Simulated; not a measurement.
# Energy along a hop: V_F in Rb₂PtF₆

An F vacancy in Rb₂PtF₆ (P3̄m1), in a supercell of 54 atoms with charge +1. A path for an F atom between two relaxed sites was found by the nudged elastic band method with three images, the highest of which climbs to the saddle (HSE06). Points are images; the line only guides the eye.

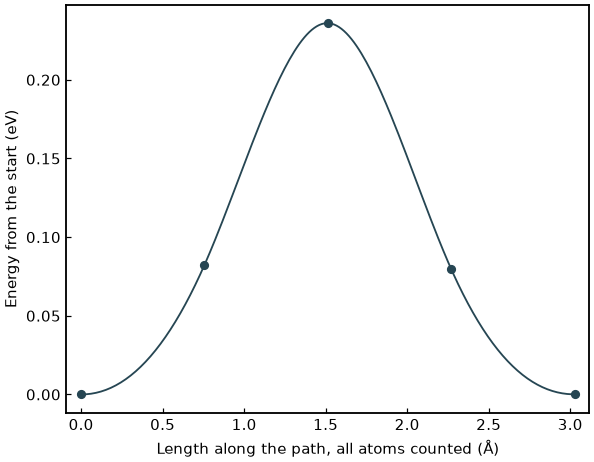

The barrier is 0.24 eV, the same both ways to within 0.01 eV. At the highest image the moving F atom is 1.87 Å from its nearest neighbour, a Pt atom, against 1.92 Å at the start. With an assumed attempt frequency of 10¹³ per second, that means about 1.1 × 10¹⁰ hops per second at 400 K. Charged cells stand in a uniform background. Whether Rb₂PtF₆ takes this structure at room conditions isn't tested here.

Unless a measurement is named, the values are calculated.

Cost of the run (nudged elastic band, HSE06, Rb12Pt6F35, 53 atoms, charge +1, k-mesh 1×1×1, cutoff 420 eV): 68 s of wall time on 1 × NVIDIA GB200 with 32 threads of Arm Neoverse V2, shared host.
